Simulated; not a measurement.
# FH4InOSi: a spread of methods and bases

How do the results and run time of FH4InOSi respond when the settings are drawn wide?

Method: the settings change from run to run; program: unnamed code, Gaussian basis.

## (1) The relaxed structure

An earlier PBE0-D4 in a triple-zeta def2 set relaxation fixed the geometry. In takes a core potential in def2 sets; no spin-orbit term is included.

SMILES `O[SiH2][InH][F]`, 8 atoms, charge 0, spin multiplicity 1.

Atoms are counted from 1 here; the program's logs count them from 0.

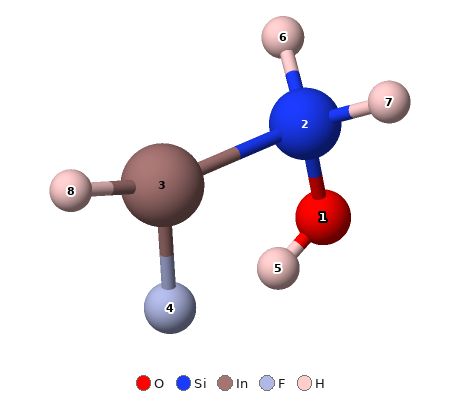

The geometry (oxygen red, silicon blue, indium brown, fluorine light blue, hydrogen pink); atoms are numbered from 1 in the order of the file.

## (2) B97M-V/def2-SVP

Options: multiplicity 3.

Contents of in.yaml:

```yaml
crystal:
  periodic: [false, false, false]
  atoms:
    - {symbol: O, position_ang: [-0.686264, 1.254394, -0.969555]}
    - {symbol: Si, position_ang: [0.539165, 1.022498, 0.095229]}
    - {symbol: In, position_ang: [0.154324, -1.457575, 0.608602]}
    - {symbol: F, position_ang: [-1.408785, -1.426807, -0.663099]}
    - {symbol: H, position_ang: [-1.207304, 0.448132, -1.121811]}
    - {symbol: H, position_ang: [0.407344, 1.891163, 1.295305]}
    - {symbol: H, position_ang: [1.868174, 1.288584, -0.517268]}
    - {symbol: H, position_ang: [0.333337, -3.020400, 1.272606]}
basis:
  gaussian: {orbitals: def2-SVP}
magnetization: {spin_polarized: true, initial_magnetization: 2}
hamiltonian: {xc: {name: B97M-V}}
output: {forces: true}
```

On the command line:

```bash
$ dft run in.yaml --threads 4 --pin off --events-out ev --progress --plain --max-ram 10444MiB
```

Standard output, shortened:

```text
Functional definition: B97M-V
  name "B97M-V"
  cite "Mardirossian & Head-Gordon, J. Chem. Phys. 142, 074111 (2015) doi:10.1063/1.4907719"
  cite "Becke, J. Chem. Phys. 107, 8554 (1997) doi:10.1063/1.475007"
  cite "Vydrov & Van Voorhis, J. Chem. Phys. 133, 244103 (2010) doi:10.1063/1.3521275"
  # Of w^i u^j: cxij and so on, Table III.
[...]
  gx(w, u) = cx00 + cx01*u + cx02*u^2 + (cx10 + cx11*u)*w
  gss(w, u) = css00 + css02*u^2 + css10*w + (css32*w^3 + css42*w^4)*u^2
  gos(w, u) = cos00 + cos01*u + cos03*u^3 + cos10*w + cos32*w^3*u^2
[...]
      + integral(e_c_pw_mod_opposite_spin*gos(b97_w_opposite, b97_u_opposite)) + vv10(b, c)
1035 factors; their error is unknown
[...]
mean field -17867.98053807 eV, -656.6361734217 hartree, gradient 5.1e-5 eV, S^2 2.001913; 4 other end points of the search recorded, 0 dependent functions left out
[...]
reference -17867.98060885 eV, -656.6361760229 hartree; 29, 27 occupied and 63, 65 virtual orbitals, 1035 factors
Total energy: -17867.98060885 eV, -656.6361760229 hartree
Atom 0 at    -0.686264     1.254394    -0.969555 Å, force     0.149016    -0.329999     0.230279 eV/Å
Atom 1 at     0.539165     1.022498     0.095229 Å, force     0.063438     1.243578    -0.361633 eV/Å
Atom 2 at     0.154324    -1.457575     0.608602 Å, force    -0.377928    -1.125734     0.067413 eV/Å
Atom 3 at    -1.408785    -1.426807    -0.663099 Å, force    -0.081168     0.539354    -0.244244 eV/Å
Atom 4 at    -1.207304     0.448132    -1.121811 Å, force    -0.302962    -0.166463    -0.189820 eV/Å
Atom 5 at     0.407344     1.891163     1.295305 Å, force    -0.019098    -0.023938     0.241745 eV/Å
Atom 6 at     1.868174     1.288584    -0.517268 Å, force     0.208607    -0.118103    -0.041492 eV/Å
Atom 7 at     0.333337    -3.020400     1.272606 Å, force     0.360096    -0.018696     0.297752 eV/Å
Dipole moment:     0.491893     0.319686     0.290948 e Å
```

It took 6 s on 4 threads of Intel Xeon Platinum 8488C, shared host.

Largest force 1.297 eV/Å, dipole 3.15 D, ⟨S²⟩ 2.002.

## (3) PBEsol/ANO-RCC-VTZP

in.yaml, as its differences from that of step 2:

```diff
@@ -12,5 +12,3 @@
 basis:
-  gaussian: {orbitals: def2-SVP}
-magnetization: {spin_polarized: true, initial_magnetization: 2}
-hamiltonian: {xc: {name: B97M-V}}
-output: {forces: true}
+  gaussian: {orbitals: ANO-RCC-VTZP}
+hamiltonian: {xc: {name: PBEsol}}
```

Launched as before.

Standard output:

```text
Functional definition: PBEsol
  name "PBEsol"
  cite "Perdew et al., Phys. Rev. Lett. 100, 136406 (2008) doi:10.1103/PhysRevLett.100.136406"
  cite "Perdew, Burke & Ernzerhof, Phys. Rev. Lett. 77, 3865 (1996) doi:10.1103/PhysRevLett.77.3865"
  parent pbesol
  exchange = pbesol_x
  correlation = pbesol_c
1624 factors; their error is unknown
mean field evaluation 1: about -172625.0272 eV, gradient 7.4e1 eV
mean field evaluation 2: about -172459.5257 eV, gradient 2.4e2 eV
mean field evaluation 4: about -172633.0076 eV, gradient 2.8e1 eV
mean field evaluation 8: about -172634.4264 eV, gradient 2.6e-1 eV
mean field evaluation 16: about -172634.3865 eV, gradient 2.0e-4 eV
mean field -172634.38646175 eV, -6344.1966866795 hartree, gradient 4.5e-5 eV, S^2 0.000000; 0 other end points of the search recorded, 0 dependent functions left out
reference -172634.38654326 eV, -6344.1966896747 hartree; 42, 42 occupied and 176, 176 virtual orbitals, 1624 factors
Total energy: -172634.38654326 eV, -6344.1966896747 hartree
Relativity: scalar
```

Wall time 3 s (4 threads of Intel Xeon Platinum 8488C, shared host).

## (4) wB97M-V/STO-3G

in.yaml, as its differences from that of step 3:

```diff
@@ -12,3 +12,3 @@
 basis:
-  gaussian: {orbitals: ANO-RCC-VTZP}
-hamiltonian: {xc: {name: PBEsol}}
+  gaussian: {orbitals: STO-3G}
+hamiltonian: {xc: {name: wB97M-V}}
```

Launched as before.

Standard output, shortened:

```text
Functional definition: wB97M-V
  name "wB97M-V"
  cite "Mardirossian & Head-Gordon, J. Chem. Phys. 144, 214110 (2016) doi:10.1063/1.4952647"
  cite "Becke, J. Chem. Phys. 107, 8554 (1997) doi:10.1063/1.475007"
  cite "Vydrov & Van Voorhis, J. Chem. Phys. 133, 244103 (2010) doi:10.1063/1.3521275"
  # Of w^i u^j: cxij and so on, Table III.
[...]
  gx(w, u) = 1 - cx + cx01*u + cx10*w
  gss(w, u) = css00 + css04*u^4 + css10*w + css20*w^2 + css43*w^4*u^3
  gos(w, u) = cos00 + cos10*w + (cos20 + cos21*u)*w^2 + (cos60 + cos61*u)*w^6
[...]
      + integral(e_c_pw_mod_opposite_spin*gos(b97_w_opposite, b97_u_opposite)) + vv10(b, c)
662 factors; integrals over basis functions are off by at most 6.7e-5 eV
172 factors; integrals over basis functions are off by at most 1.2e-6 eV
[...]
mean field -167243.87844427 eV, -6146.0991708547 hartree, gradient 2.6e-5 eV, S^2 0.000000; 0 other end points of the search recorded, 0 dependent functions left out
reference -167243.87847256 eV, -6146.0991718940 hartree; 42, 42 occupied and 8, 8 virtual orbitals, 662 factors
Total energy: -167243.87847256 eV, -6146.0991718940 hartree
```

Wall time 1.6 s (4 threads of Intel Xeon Platinum 8488C, shared host).

## (5) B3LYP5/def2-TZVPD

This run has density fitting with def2-universal-jkfit, a point charge of -1.00 e beside it.

in.yaml, as its differences from that of step 4:

```diff
@@ -12,3 +12,4 @@
 basis:
-  gaussian: {orbitals: STO-3G}
-hamiltonian: {xc: {name: wB97M-V}}
+  gaussian: {orbitals: def2-TZVPD, fitting: {mean_field: def2-universal-jkfit}, point_charges: [{charge: -1.00, position_ang: [5.405, -0.638, 0.379]}]}
+hamiltonian: {xc: {name: B3LYP5}}
+output: {forces: true}
```

The command is unchanged.

Standard output, shortened:

```text
Functional definition: B3LYP5
  name "B3LYP5"
  cite "Stephens, Devlin, Chabalowski & Frisch, J. Phys. Chem. 98, 11623 (1994) doi:10.1021/j100096a001"
  cite "Becke, Phys. Rev. A 38, 3098 (1988) doi:10.1103/PhysRevA.38.3098"
  cite "Lee, Yang & Parr, Phys. Rev. B 37, 785 (1988) doi:10.1103/PhysRevB.37.785"
  cite "Vosko, Wilk & Nusair, Can. J. Phys. 58, 1200 (1980) doi:10.1139/p80-159"
[...]
572 factors; integrals over basis functions are off by at most 1.6e0 eV
[...]
mean field -17882.14652004 eV, -657.1567636574 hartree, gradient 5.1e-5 eV, S^2 0.000000; 0 other end points of the search recorded, 0 dependent functions left out
[...]
reference -17882.14682260 eV, -657.1567747761 hartree; 28, 28 occupied and 187, 187 virtual orbitals, 572 factors
Total energy: -17882.14682260 eV, -657.1567747761 hartree
Atom 0 at    -0.686264     1.254394    -0.969555 Å, force    -0.387704     0.170427    -0.254569 eV/Å
Atom 1 at     0.539165     1.022498     0.095229 Å, force     0.731069     0.086928     0.228512 eV/Å
Atom 2 at     0.154324    -1.457575     0.608602 Å, force     0.728792     0.068036     0.364540 eV/Å
Atom 3 at    -1.408785    -1.426807    -0.663099 Å, force    -0.544249    -0.103099    -0.384992 eV/Å
Atom 4 at    -1.207304     0.448132    -1.121811 Å, force    -0.037886    -0.029431    -0.029088 eV/Å
Atom 5 at     0.407344     1.891163     1.295305 Å, force    -0.086794     0.002552    -0.027069 eV/Å
Atom 6 at     1.868174     1.288584    -0.517268 Å, force    -0.168170    -0.034087     0.052268 eV/Å
Atom 7 at     0.333337    -3.020400     1.272606 Å, force    -0.079002    -0.143786     0.036150 eV/Å
Dipole moment:     0.834186    -0.151459     0.491063 e Å
```

It took 1.9 s on 4 threads of Intel Xeon Platinum 8488C, shared host.

Largest force 0.818 eV/Å, dipole 4.71 D.

## (6) B97/def2-SVPD

This run has a point charge of 0.50 e beside it, the search for lower states set to off.

in.yaml, as its differences from that of step 5:

```diff
@@ -12,4 +12,5 @@
 basis:
-  gaussian: {orbitals: def2-TZVPD, fitting: {mean_field: def2-universal-jkfit}, point_charges: [{charge: -1.00, position_ang: [5.405, -0.638, 0.379]}]}
-hamiltonian: {xc: {name: B3LYP5}}
+  gaussian: {orbitals: def2-SVPD, point_charges: [{charge: 0.50, position_ang: [5.620, 0.548, 0.187]}]}
+hamiltonian: {xc: {name: B97}}
+scf: {lower_state_search: off}
 output: {forces: true}
```

The command is unchanged.

Standard output, shortened:

```text
Functional definition: B97
  name "B97"
  cite "Becke, J. Chem. Phys. 107, 8554 (1997) doi:10.1063/1.475007"
[...]
      + integral(e_c_pw_opposite_spin*poly(b97_u_opposite, cos0, cos1, cos2))
[...]
1414 factors; integrals over basis functions are off by at most 1.1e-3 eV
[...]
mean field -17874.24663628 eV, -656.8664482838 hartree, gradient 5.2e-6 eV, S^2 0.000000; 0 other end points of the search recorded, 0 dependent functions left out
[...]
reference -17874.24667012 eV, -656.8664495274 hartree; 28, 28 occupied and 106, 106 virtual orbitals, 1414 factors
Total energy: -17874.24667012 eV, -656.8664495274 hartree
Atom 0 at    -0.686264     1.254394    -0.969555 Å, force    -0.546249     0.259722    -0.589850 eV/Å
Atom 1 at     0.539165     1.022498     0.095229 Å, force     0.542003     0.013002     0.639843 eV/Å
Atom 2 at     0.154324    -1.457575     0.608602 Å, force     0.294742    -0.242399     0.373234 eV/Å
Atom 3 at    -1.408785    -1.426807    -0.663099 Å, force    -0.410700     0.019464    -0.347202 eV/Å
Atom 4 at    -1.207304     0.448132    -1.121811 Å, force    -0.183730    -0.120681    -0.109010 eV/Å
Atom 5 at     0.407344     1.891163     1.295305 Å, force     0.041731     0.081192     0.072716 eV/Å
Atom 6 at     1.868174     1.288584    -0.517268 Å, force     0.208753     0.063854    -0.080054 eV/Å
Atom 7 at     0.333337    -3.020400     1.272606 Å, force     0.044588    -0.097580     0.055095 eV/Å
Dipole moment:     0.408602    -0.195480     0.508926 e Å
Checks for a lower state left out: stability, starts, cluster_reference, orbital_swaps, neighbouring_geometries, increment
```

Wall time 2.1 s (4 threads of Intel Xeon Platinum 8488C, shared host).

Largest force 0.845 eV/Å, dipole 3.27 D.

(Continued in part 2 of 2.)
